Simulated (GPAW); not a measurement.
# SiC (Moissanite 3C): converging an optical spectrum

Aim: the k-mesh of the sum at mesh points that the static response and the spectrum of SiC (Moissanite 3C) need.

Method: DFT, PBE, plane-wave PAW (GPAW data sets), scalar-relativistic, RPA, optical limit, in GPAW 26.7.0.

**1. The starting structure**

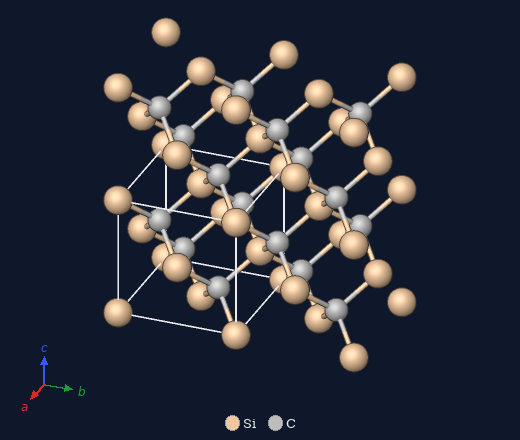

The cell as given, from a free direction (silicon light orange, carbon light grey). 1×2×2 cells are drawn. This picture shows the conventional cell, with its axes. Bonds to atoms that aren't drawn are left out. Some periodic images of atoms are drawn too.

As a file:

```xyz
2
Lattice="0.0000 2.1790 2.1790 2.1790 0.0000 2.1790 2.1790 2.1790 0.0000" Properties=species:S:1:pos:R:3 pbc="T T T"
Si    0.0000    0.0000    0.0000
C     3.2685    3.2685    3.2685
```

**2. Bands on a coarser mesh, 7×7×7**

The response needs many more empty bands than the density does.

The input, nscf.py:

```python
from ase.dft.bandgap import bandgap
from gpaw import GPAW, FermiDirac

calc = GPAW('gs.gpw').fixed_density(kpts={'size': (7, 7, 7), 'gamma': True}, nbands=25, convergence={'bands': 19},
                                    occupations=FermiDirac(0.001), txt='nscf.txt')
print('gap (eV)', bandgap(calc, output=None)[0])
print('direct gap (eV)', bandgap(calc, direct=True, output=None)[0])
print('top band over the Fermi level (eV)', min(calc.get_eigenvalues(kpt=k)[18] for k in range(len(calc.get_ibz_k_points()))) - calc.get_fermi_level())
calc.write('full.gpw', mode='all')
```

Run with:

```
$ OMP_NUM_THREADS=1 python nscf.py
```

Numbers of over 12 decimals in the logs are rounded to 6 here.

The program printed:

```text
Diagonalizing LCAO Hamiltonian
Converting LCAO to pw mode
convergence criteria:
- Maximum integral of absolute [eigenst]ate change: 4e-08 eV^2 / valence electron
maximum number of iterations: 150

SCF iterations
|iter     |      energy | eigst |  dens |
|iter:   1||             | +3.19 |       |
|iter:   2||             | +1.36 |       |
|iter:   3||             | -1.07 |       |
|iter:   4||             | -2.74 |       |
|iter:   5||             | -4.82 |       |
|iter:   6||             | -6.32 |       |
|iter:   7||             | -7.62c|       |
SCF steps: 7
  __  _  _
 | _ |_)|_||  |
 |__||  | ||/\| - 26.7.0

Versions:
  Python: 3.12.14
  ASE:    3.29.0
  Numpy:  2.5.5
  Scipy:  1.18.1
  Libxc:  7.0.0

Input parameters:
  mode=PW(ecut=550.0),
  convergence={'bands': 19},
  gpts=array([18, 18, 18]),
  kpts=MonkhorstPack(size=(7, 7, 7), gamma=True),
  maxiter=150,
  nbands=25,
  occupations=Occupations(name='fermi-dirac', width=0.001, fixmagmom=False),
  parallel={},
  xc=XC(name='PBE')

--- standard output ---
gap (eV) 1.590733
direct gap (eV) 4.674435
top band over the Fermi level (eV) 33.078387
```

Elapsed: 6.5 s, on 1 thread of Arm Neoverse V1, shared host; peak memory 0.13 GiB.

**3. Spectrum**

The spectrum is a sum over the zone, so the mesh is the first thing to converge.

The input, df.py:

```python
from gpaw.response.df import DielectricFunction

df = DielectricFunction('full.gpw', frequencies={'type': 'nonlinear', 'domega0': 0.03, 'omega2': 8},
                        ecut=70,
                        eta=0.12,
                        nbands=19,
                        txt='df.txt')
for direction in ['x']:
    df.get_dielectric_function(xc='RPA', direction=direction, filename=f'df_{direction}.csv')
```

Run with:

```
$ OMP_NUM_THREADS=1 python df.py
```

The program printed:

```text
Using integrator: PointIntegrator
NonLinearFrequencyDescriptor(from 0.000 to 58.017 eV, 484 points)
Nonperiodic BCs:  [False False False]
Using integrator: PointIntegrator
NonLinearFrequencyDescriptor(from 0.000 to 58.017 eV, 484 points)
Nonperiodic BCs:  [False False False]

Calculating chi0 body with:
    Ground state adapter containing:
    Number of spins: 1
    Number of kpoints: 343
    Number of irreducible kpoints: 20
    Number of completely occupied states: 4
    Number of partially occupied states: 4

    Linear response parametrization:
    q_c: [0.0, 0.0, 0.0]
[...]
Calculating chi0 optical extensions with:
    Ground state adapter containing:
    Number of spins: 1
    Number of kpoints: 343
    Number of irreducible kpoints: 20
    Number of completely occupied states: 4
    Number of partially occupied states: 4

    Linear response parametrization:
    Number of frequency points: 484
    Planewave cutoff: 70.0
    Number of bands: 19
    Number of planewaves: 27
    Broadening (eta): 0.12
Integrating chi0 head and wings.

Symmetries of q_c:
    Direct symmetries (Uq -> q): 24
    Indirect symmetries (TUq -> q): 24
In total 48 allowed symmetries.

20 groups of equivalent kpoints. 94.169096% reduction.

Integral kind: spectral function wings
```

Run time: 2.5 s. Hardware: 1 thread; peak memory 0.2 GiB.

The Im ε, E ∥ x has structure finer than the step of the table below, so its rows give means over 1 eV, whole bins alone (the curve runs from 0 to 14.0 eV). Peaks (eV: height): 5.9: 13.9, 6.8: 29.2, 7.6: 11.2, 8.3: 10.9, 10.2: 11.8.

Sum at mesh points, not converged in k; values under the direct gap are tails of Lorentzian lines. The Im ε, E ∥ x by photon energy; means over each step:

| photon energy (eV) | Im ε, E ∥ x |
| --- | --- |
| 1 | 0.0298 |
| 2 | 0.0704 |
| 3 | 0.150 |
| 4 | 0.562 |
| 5 | 4.13 |
| 6 | 10.8 |
| 7 | 15.8 |
| 8 | 9.26 |
| 9 | 7.50 |
| 10 | 8.33 |
| 11 | 5.00 |
| 12 | 2.29 |
| 13 | 1.53 |

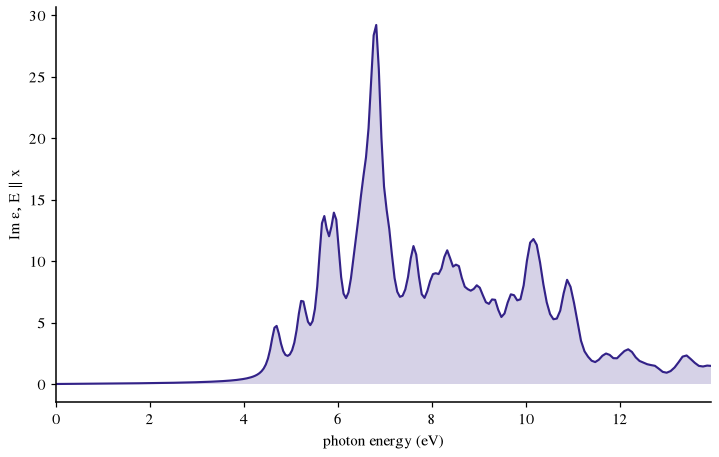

Im ε, E ∥ x, plotted against photon energy.

**4. K-mesh of the sum at mesh points**

A plain sum over mesh points converges slowly, because sharp features of the joint density of states are sampled at few places.

df.py is that of step 3.

Each run of this series follows a band step on its own mesh, and only the first axis is run.

| k-mesh of the sum at mesh points | electronic dielectric constant ε∞, mean over x, y and z (by symmetry where fewer were run) | against the last (%) | curve against the last (%) | time | memory (GiB) |
| --- | --- | --- | --- | --- | --- |
| 7×7×7 | 6.91 | +4.24 | 29.1 | 9 s | 0.2 |
| 8×8×8 | 6.771 | +2.14 | 20.3 | 12 s | 0.2 |
| 10×10×10 | 6.665 | +0.54 | 17.7 | 17 s | 0.21 |
| 12×12×12 | 6.639 | +0.14 | 11.1 | 25 s | 0.21 |
| 14×14×14 | 6.632 | +0.04 | 10.0 | 34 s | 0.21 |
| 19×19×19 | 6.63 | +0.00 | 6.6 | 67 s | 0.22 |
| 22×22×22 | 6.63 | +0.00 | 0.0 | 95 s | 0.23 |

The curve's departure is the area between Im ε of a run and of the last, over the area under the last, as far as both reach. Times are for 1 thread of Arm Neoverse V1, shared host, the bands' step included.

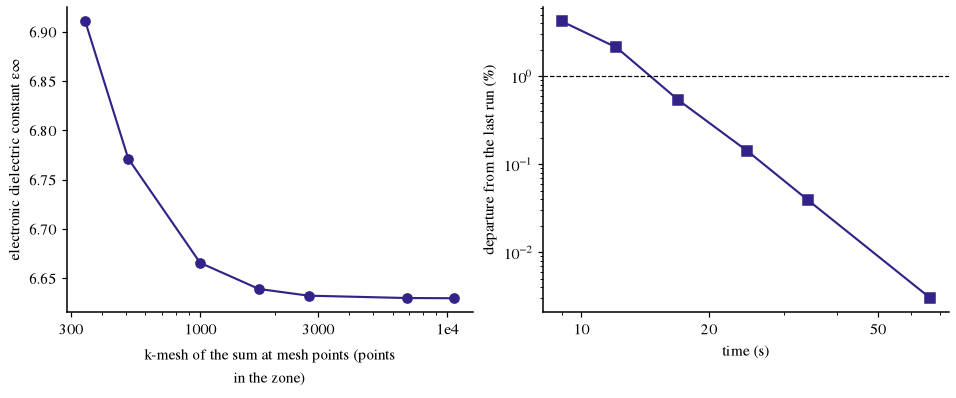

The result against the k-mesh of the sum at mesh points, and its departure from the last run against time; the dashed line marks 1 %.

The Im ε has structure finer than the step of the table below, so its rows give means over 1 eV, whole bins alone (the curve runs from 0 to 14.0 eV). Peaks (eV: height): 7×7×7 5.9: 13.9, 6.8: 29.2, 7.6: 11.2, 8.3: 10.9, 10.2: 11.8; 12×12×12 6.9: 21.3, 8.5: 16.7; 22×22×22 6.9: 20.9, 8.3: 12.2.

The runs together. Im ε against photon energy; means over each step:

| photon energy (eV) | 7×7×7 | 12×12×12 | 22×22×22 |
| --- | --- | --- | --- |
| 1 | 0.0298 | 0.0264 | 0.0263 |
| 2 | 0.0704 | 0.0616 | 0.0610 |
| 3 | 0.150 | 0.126 | 0.124 |
| 4 | 0.562 | 0.398 | 0.351 |
| 5 | 4.13 | 3.04 | 2.94 |
| 6 | 10.8 | 8.58 | 9.05 |
| 7 | 15.8 | 16.8 | 16.5 |
| 8 | 9.26 | 10.5 | 10.4 |
| 9 | 7.50 | 9.54 | 9.34 |
| 10 | 8.33 | 5.31 | 6.13 |
| 11 | 5.00 | 4.68 | 3.77 |
| 12 | 2.29 | 2.62 | 2.92 |
| 13 | 1.53 | 2.07 | 2.22 |

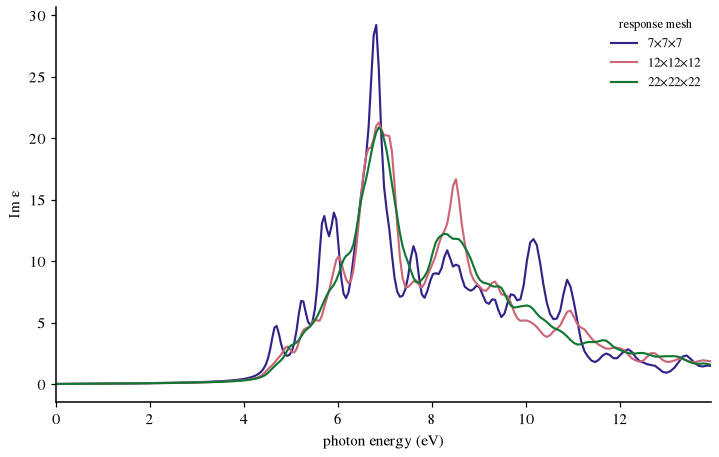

Im ε against photon energy.

From 10×10×10 on, the result stays within 1 % of the last run, at 18 % of its time. The curve still moves by 7 % between the last two runs.

**5. Summary of results**

```
k-mesh of the sum at mesh points : 10×10×10 (6.665, 17 s)
```

In words: Settings that hold the static response within 1 %: k-mesh of the sum at mesh points: 10×10×10. The cheapest run is off by 4.2 %. The other settings weren't varied here. Convergence concerns the numerics only. Excitons and phonon-assisted transitions are missing; PBE gaps are as a rule too small, which pulls the onset down and ε∞ up. In the base run the sum runs over mesh points 0.36 Å⁻¹ apart with no interpolation, so peaks are partly noise of the mesh, and static values can be far off.

[Machine, clock and banner lines and Python warnings are left out of the logs.]

[Logs are printed without paths, hosts, clocks, repeated set-up lines and the standing remarks that a program may print on its own settings, such as how far it seeks lower states.]

[Hosts, paths, dates, database ids (printed as entryN), source tags and the programs' standing remarks are cut or masked in the printed files.]
